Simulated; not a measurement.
# GdNi₂B₂C: which moments are parallel?

GdNi₂B₂C (space group I4/mmm, No. 139). Collinear spins, PBEsol+U. Red arrows stand for moments up, blue ones for moments down; the arrows' direction in space is only a way to draw them. Other atoms are drawn small. Thin lines mark a cell that repeats in the calculation.

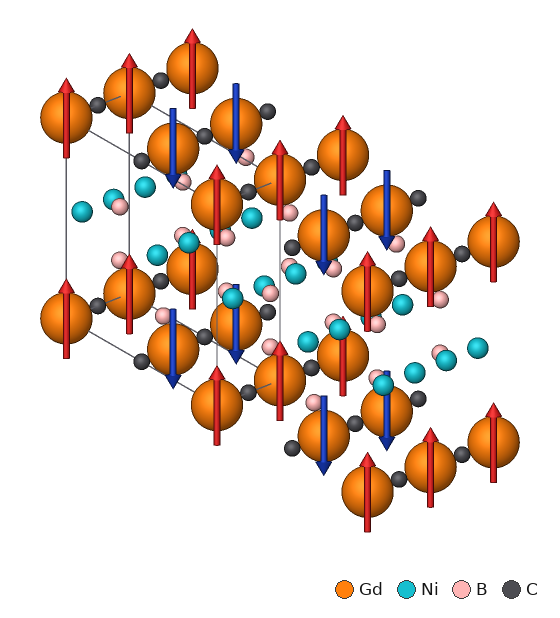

The Gd atoms carry 6.94 μB each, as the program attributes them to the atoms. Counted once each, as many moments point up as down, so the order is antiferromagnetic; the picture shows some atoms more than once. Seen from any one Gd atom, all four Gd at 3.59 Å are antiparallel; all four Gd at 5.07 Å are parallel; of the 8 Gd at 5.74 Å, 4 are parallel and 4 antiparallel. Whether this order is the lowest in energy takes runs of other orders to tell.

Measured cost: 2.6 min on 4 threads of Arm Neoverse V2, shared host (SCF, PBEsol+U, spin-polarised, GdNi2B2C, 12 atoms, k-mesh 14×14×7, cutoff 420 eV).
